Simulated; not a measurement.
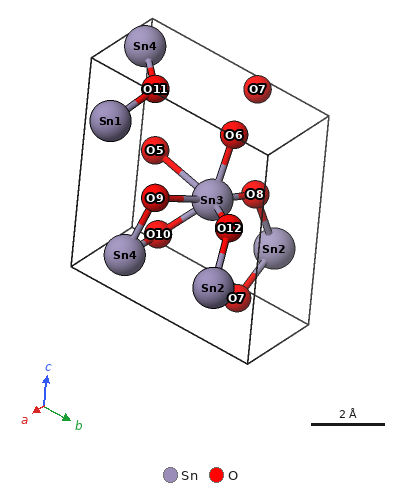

Fig. 1: The input geometry (ball-and-stick view of the cell of the calculation, seen slightly off an axis; atoms are numbered from 1 in the order of the input). An atom can appear more than once, as a periodic image.

**Run report: SnO2, single-point calculation**

The run: single-point calculation of SnO2 (P1, 12 atoms in the cell). Method and program: DFT r2SCAN, scalar-relativistic, plane waves, PAW, no spin polarisation.

The structure derives from a Materials Project entry. It belongs to a series of runs on one base structure; here: all atoms moved at random, sigma 0.25 A a component, cell strained at random, sigma 0.01. Figures and captions count atoms from 1; the log counts them from 0 in places.

**Input**
```yaml
crystal:
  lattice:
    - [-3.1849060256, 3.2551717155, 3.3390471172]
    - [3.1140631175, -3.2974970336, 3.314001836]
    - [3.2960577714, 3.4032008422, -3.3813723522]
  atoms:
    - { symbol: Sn, position: [0.94006943, 0.1173927943, 0.7407374299] }
    - { symbol: Sn, position: [0.0250349733, 0.7840677084, 0.2690981189] }
    - { symbol: Sn, position: [0.481278268, 0.5656935004, 0.4868062629] }
    - { symbol: Sn, position: [0.5221461919, 0.1360504294, 0.0293141191] }
    - { symbol: O, position: [0.2541762983, 0.1623007898, 0.4922197017] }
    - { symbol: O, position: [0.6212211704, 0.690985268, 0.8823192823] }
    - { symbol: O, position: [0.2290865569, 0.6726318638, 1.0178336877] }
    - { symbol: O, position: [0.2961364797, 0.7362279565, 0.5572297027] }
    - { symbol: O, position: [0.7259058142, 0.3321876583, 0.4326623841] }
    - { symbol: O, position: [0.287318366, 0.2320345605, 0.128945142] }
    - { symbol: O, position: [0.750876741, 0.282988539, -0.0638354595] }
    - { symbol: O, position: [0.8667497104, 0.7874389316, 0.5266696281] }
basis:
  ecutwfc: 500
kpoints:
  mp_grid: { grid: [6, 6, 6] }
hamiltonian:
  xc: r2scan
scf:
  occupations: { method: gaussian, width: 0.05 }
output:
  forces: true
  stress: true
  eigenvalues: true
```

Hardware: 2 threads of Oxide Virtual Turin-like (Zen 5), 32 GiB of memory available, shared host.

Launched with:
```bash
dft run input.yaml --threads 2 --pin off --max-ram 5120MiB --backend cpu --events-out ev --progress --plain --runs-dir out
```

**The program's output**
```
Engine: dft, x86_64-unknown-linux-gnu
Pseudopotentials: kind: paw
Pseudopotential: Sn, paw, valence charge 14, recommended cutoff 500 eV (meta_gga), Sn.paw
Pseudopotential: O, paw, valence charge 6, recommended cutoff 500 eV (meta_gga), O.paw
Functional definition: r2SCAN
  parameter k0 = 0.174
  parameter k1 = 0.065
  parameter a1 = 4.9479
  exchange = r2scan_x(k0 = k0, k1 = k1, a1 = a1)
  correlation = r2scan_c
Crystal: 12 atoms, lattice volume = 141.919 Å³
Basis set: ecut = 500 eV, 3605 PW (Γ), exchange–correlation on 180×180×180 points (64 copies of the dense FFT grid, shifted against one another)
Bands: 64, of which v1, the nominal top of the filled ones, is band 52 counted from 1 (51 counted from 0)
Symmetry: 1 space group operations
Space group: P1 (ITA 1), of the structure as read, at distance tolerance 5.2e-5 Å
k-points: 112 of 216 (time reversal used)
Non-local potential: Sn, projectors of the file, l = 0: 2, l = 1: 2, l = 2: 2, l = 3: 2
Non-local potential: O, projectors of the file, l = 0: 2, l = 1: 2, l = 2: 1
PAW form: soft (Blöchl's): semilocal exchange-correlation on the pseudo side does not see the compensation charge
PAW frozen core: Sn, regenerated for the run's functional (the file was generated under x = pbe(κ = 0.804, μ = 0.2195149727645171), c = pbe(β = 0.06672455060314922))
PAW frozen core: O, regenerated for the run's functional (the file was generated under x = pbe(κ = 0.804, μ = 0.2195149727645171), c = pbe(β = 0.06672455060314922))
PAW one-centre angular grid: Sn, 590 points (default); XC on 249 of its mesh's 2787 points in the sphere
PAW one-centre angular grid: O, 302 points (default); XC on 160 Gauss nodes
Initial density: superposition of atomic densities (neutral atoms: chi_scale 0, normalization atom), corrected by the library's trained network
Initial wavefunctions: pseudopotential atomic-orbital guess
Functional: x = r2scan, c = r2scan; τ floored in thin density (d = 2e-4 eV/Å³)
SCF iter   1: F=—  HF=-28685.711340 eV  |F-HF|=—  |Δ(HF+E_count)|=         —  Δρ=1.31e-2  dr2=2.64e-1  dr2_τ=8.94e-1  ethr=1.77e-3  ⟨swp⟩=6.1  Hψ=33685  notcnv=0  defer=259
preconditioner: auto → Resta (q_TF=auto, 2.591 Å⁻¹)  ε∞=3.5  [insulator: Δε(μ)=0.312 eV  Ē_g=19.950 eV  σ=0.050 eV  W_gap=1.00  n_scr=42 (ndim 8)  ℏωp=31.8 eV  f_vac=0.024  D(μ)=0.00/eV (n_scr^D=0)  ε∞_Penn≈3.5]
SCF iter   2: F=—  HF=-28685.947010 eV  |F-HF|=—  |Δ(HF+E_count)|=   2.36e-1  Δρ=8.01e-3  dr2=5.18e-2  dr2_τ=8.97e-3  ethr=2.53e-4  ⟨swp⟩=2.2  Hψ=12100  notcnv=0  defer=668
SCF iter   3: F=—  HF=-28685.945299 eV  |F-HF|=—  |Δ(HF+E_count)|=   1.71e-3  Δρ=4.11e-3  dr2=1.99e-2  dr2_τ=2.05e-3  ethr=4.98e-5  ⟨swp⟩=2.0  Hψ=10079  notcnv=0  defer=332
automatic band count: iteration 3 solves 61 bands in place of 64: the levels show a gap, and the empty bands left out lie too high to hold charge; the band table lists the bands solved (type scf.n_extra_bands for more)
SCF iter   4: F=—  HF=-28685.943737 eV  |F-HF|=—  |Δ(HF+E_count)|=   1.56e-3  Δρ=1.55e-3  dr2=2.95e-3  dr2_τ=4.93e-4  ethr=1.91e-5  ⟨swp⟩=2.0  Hψ=9661  notcnv=0  defer=332
SCF iter   5: F=—  HF=-28685.943475 eV  |F-HF|=—  |Δ(HF+E_count)|=   2.62e-4  Δρ=5.37e-4  dr2=3.81e-4  dr2_τ=7.01e-5  ethr=2.84e-6  ⟨swp⟩=2.0  Hψ=10108  notcnv=0  defer=332
SCF iter   6: F=—  HF=-28685.943459 eV  |F-HF|=—  |Δ(HF+E_count)|=   1.59e-5  Δρ=1.71e-4  dr2=3.45e-5  dr2_τ=3.22e-6  ethr=3.67e-7  ⟨swp⟩=2.0  Hψ=7697  notcnv=0  defer=332
SCF iter   7: F=—  HF=-28685.943566 eV  |F-HF|=—  |Δ(HF+E_count)|=   1.07e-4  Δρ=1.12e-4  dr2=1.55e-5  dr2_τ=2.21e-6  ethr=3.31e-8  ⟨swp⟩=2.0  Hψ=9871  notcnv=0  defer=332
SCF iter   8: F=—  HF=-28685.943564 eV  |F-HF|=—  |Δ(HF+E_count)|=   1.81e-6  Δρ=2.13e-5  dr2=5.61e-7  dr2_τ=6.99e-8  ethr=1.49e-8  ⟨swp⟩=2.0  Hψ=9585  notcnv=0  defer=332
SCF iter   9: F=—  HF=-28685.943564 eV  |F-HF|=—  |Δ(HF+E_count)|=   2.13e-7  Δρ=1.27e-5  dr2=1.98e-7  dr2_τ=2.95e-8  ethr=9.62e-11  ⟨swp⟩=12.2  Hψ=33574  notcnv=0
SCF iter  10: F=-28685.943564 eV  HF=-28685.943564 eV  |F-HF|=2.58e-9  |Δ(HF+E_count)|=   2.15e-9  Δρ=3.96e-6  dr2=1.72e-8  dr2_τ=2.80e-9  ethr=9.62e-11  ⟨swp⟩=5.0  Hψ=24406  notcnv=0
SCF 1 converged in 10 iterations: F = -28685.943564 eV  dr2 = 1.72e-8
  greatest PAW one-centre occupation: 0.996 electrons in one spin orbital (limit 2), on the Sn atom at site 2 (counted from 0), in its partial waves of l = 2
```

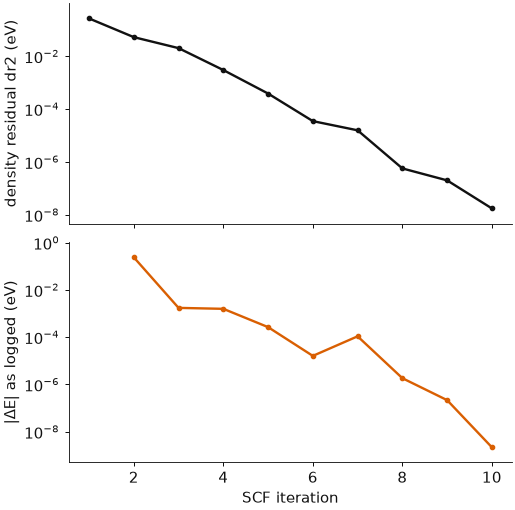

Fig. 2: Convergence of the self-consistent field: density residual dr2 and size of the energy change against the SCF iteration. The residual falls at every step.

```
SCF converged after 10 iterations
Free energy (F): -28685.943564 eV
Harris-Foulkes:  -28685.943564 eV  (|F-HF|=2.58e-9)
Internal energy: -28685.943545 eV  (E = F + TS)
E sigma→0 (E₀):  -28685.943555 eV
Entropy (-TS):   -0.000019 eV (-0.002 meV/atom)
Fermi energy:    10.418541 eV
--- Per-component energies (eV) ---
  E_band       = -317.933142
  E_kinetic    = 2203.003935
  E_local      = -6208.874568  (includes V_loc(G=0)·N_el)
  E_nonlocal   = 270.357779
  E_hartree    = 3211.421699
  E_xc         = -2082.228383
  E_vxc        = -1259.472781  (∫ρ·V_xc dr)
  E_paw        = -17967.106081  (= ΣΔE_a)
  E_vpaw       = -1825.258928  (= ΣTr[D̂ρ^β])
  E_aug_tail   = 0.008230  (compensation charges beyond the density's cutoff)
  E_vtau       = 79.459720  (kinetic-family band-sum trace: ∫τ·v_τ [+ j·A + Jᵃ·Aᵃ] dr)
  E_ewald      = -8115.211909
  E_core_change = 2.685752  (= ΣΔE_core)
  E_smearing   = -0.000019  (= −TS)
  E_closure    = -0.000000  (closes the sum)
  Σ components = -28685.943564   (vs F -28685.943564, Δ=0.00e0)
--- Forces (eV/Å), atoms counted from 1 ---
  atom   1  Sn    19.10224855    -2.33832979    12.24508101
  atom   2  Sn    -9.71279416    -3.70437641    -0.56146600
  atom   3  Sn    -8.65466152     9.60302624    -2.49941721
  atom   4  Sn    -5.91529406     4.99000618   -11.28957940
  atom   5  O      6.63671896     0.53602989     2.73583654
  atom   6  O      2.92645607     4.23538237     2.20385140
  atom   7  O      0.95032464     0.33469146    -1.51604344
  atom   8  O     10.18787784    -7.98059482    -1.60989552
  atom   9  O     -0.49399401     3.81537913    -0.91149322
  atom  10  O      0.52127562    -9.40584423    -4.02499065
  atom  11  O     -3.64006919     0.28220996    11.00817854
  atom  12  O    -11.90806239    -0.36760459    -5.78000331
  max |Σ_I F_I| component: 5.88e-5 eV/Å
--- Stress (GPa, compression-positive) ---
       75.601022     -11.797267       1.303454
      -11.797263      20.926768      14.407630
        1.303448      14.407624      49.189130
  P = ⅓ Tr σ = 48.5723 GPa (485.723 kbar)
--- Band table (eV; the first three rows and the last of 112) ---
  k-point 0: bands = ["-15.9302", "-14.3418", "-13.9291", "-13.5552", "-12.8812", "-12.7270", "-12.6923", "-12.6649", "-12.2747", "-11.9195", "-11.8609", "-11.6344", "-11.5536", "-11.4597", "-11.4215", "-11.3037", "-11.1429", "-11.0667", "-11.0214", "-10.9929", "-10.4100", "-9.0369", "-8.8967", "-8.4312", "-7.0936", "-6.7058", "-6.1380", "-6.0489", "0.0199", "0.6754", "1.7124", "3.4756", "3.7651", "4.2500", "4.3531", "4.4927", "4.9804", "5.5396", "6.2759", "6.8540", "7.0403", "7.5563", "8.1390", "8.2453", "8.6436", "8.7657", "9.1392", "9.2758", "9.3964", "9.6966", "9.7879", "10.2718", "10.5009", "13.5986", "13.8045", "15.2204", "15.9182", "16.2191", "17.4448", "17.9851", "18.8315"]
  k-point 1: bands = ["-15.9290", "-14.3364", "-13.9321", "-13.5439", "-12.8826", "-12.7258", "-12.6951", "-12.6628", "-12.2700", "-11.9321", "-11.8457", "-11.6397", "-11.5539", "-11.4656", "-11.4336", "-11.3014", "-11.1476", "-11.0675", "-11.0235", "-10.9904", "-10.3584", "-9.1459", "-8.9121", "-8.3684", "-7.0972", "-6.7504", "-6.1672", "-6.0219", "0.1254", "0.9088", "1.7909", "3.4323", "3.6421", "4.1233", "4.5643", "4.6002", "4.8697", "5.4814", "6.1848", "6.5291", "7.1737", "7.4708", "7.8825", "8.2701", "8.5356", "8.7209", "8.9102", "9.2880", "9.4091", "9.6860", "9.8160", "10.2479", "11.1522", "13.7054", "13.9877", "15.2309", "16.0237", "16.2208", "17.3849", "17.9855", "18.7451"]
  k-point 2: bands = ["-15.9266", "-14.3255", "-13.9388", "-13.5210", "-12.8856", "-12.7254", "-12.6994", "-12.6568", "-12.2597", "-11.9592", "-11.8091", "-11.6587", "-11.5532", "-11.4764", "-11.4601", "-11.2957", "-11.1568", "-11.0699", "-11.0266", "-10.9852", "-10.2113", "-9.3925", "-8.9462", "-8.2429", "-7.1457", "-6.8131", "-6.2036", "-5.9809", "0.4119", "1.3546", "2.0312", "3.2080", "3.5078", "3.9251", "4.4800", "4.7113", "5.0037", "5.4847", "5.9119", "6.3718", "7.0441", "7.3218", "7.5661", "8.0542", "8.1858", "8.6700", "8.8626", "9.2700", "9.4857", "9.6814", "9.8709", "10.2852", "12.1466", "13.9414", "14.3041", "15.2158", "15.8601", "16.6191", "17.2982", "17.9901", "18.7510"]
  k-point 111: bands = ["-15.9296", "-14.3862", "-13.8775", "-13.5366", "-12.8870", "-12.7201", "-12.6846", "-12.6471", "-12.2810", "-11.9219", "-11.7880", "-11.6654", "-11.5537", "-11.4714", "-11.4387", "-11.2959", "-11.1741", "-11.0869", "-11.0270", "-10.9853", "-9.7172", "-9.4717", "-9.0393", "-8.6735", "-7.3390", "-7.0026", "-6.0802", "-5.9152", "0.6715", "1.8143", "2.3771", "3.4093", "3.4795", "3.9821", "4.2540", "4.7093", "5.1124", "5.7039", "6.0139", "6.2990", "6.6163", "7.0698", "7.2677", "7.7896", "8.3814", "8.7059", "8.8449", "8.8724", "9.2807", "9.5960", "9.7205", "9.7884", "12.7342", "14.0991", "14.4031", "15.1147", "16.1803", "16.3541", "17.2563", "18.3008", "18.3681"]
```

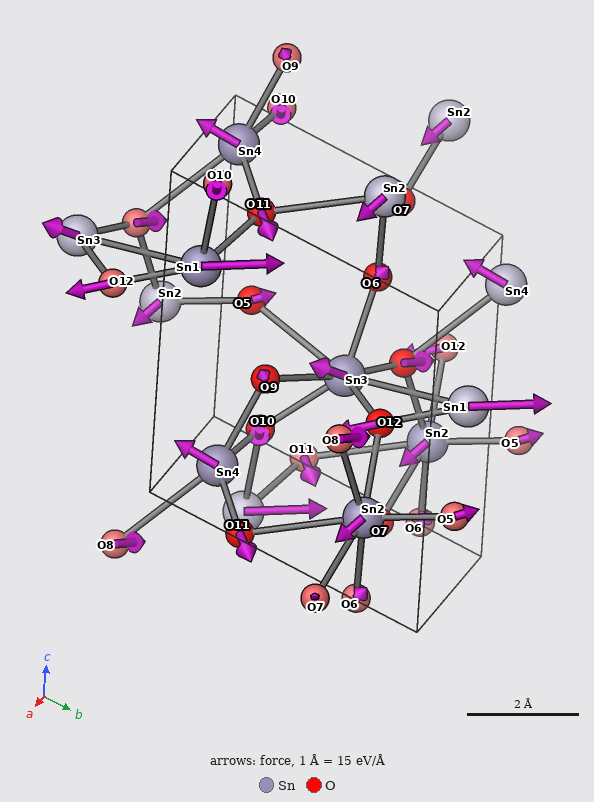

Fig. 3: Forces on the atoms as pink arrows (ball-and-stick view of the cell of the calculation, seen slightly off an axis; neighbours outside the cell are drawn fainter; atoms are numbered from 1 in the order of the input). The largest act on Sn1 (22.81 eV/Å); Sn4 (13.69 eV/Å); O12 (13.24 eV/Å); Sn3 (13.17 eV/Å), among others. The geometry is not a stationary point of this energy.

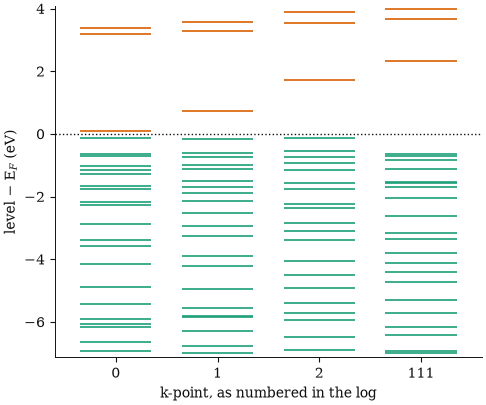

Fig. 4: Kohn–Sham levels near the Fermi level (dotted) at the few k-points that the log prints; levels within 0.02 eV of each other stand side by side. Among these points the highest filled and lowest empty levels are 0.22 eV apart; the gap on the full mesh, 0.17 eV, has an edge at a point that isn't printed.

**Key numbers**

```tsv
quantity	value
outcome	converged
space group (tolerance 0.01 Å)	P1 (1)
electrons treated	104
free energy	−28685.9436 eV
Fermi energy	10.419 eV
gap on the k-point mesh	0.17 eV
pressure	48.57 GPa
largest force (length of the vector)	22.810 eV/Å
wall time	78 s (CPU time 2.5 min)
peak memory	1.3 GiB
```
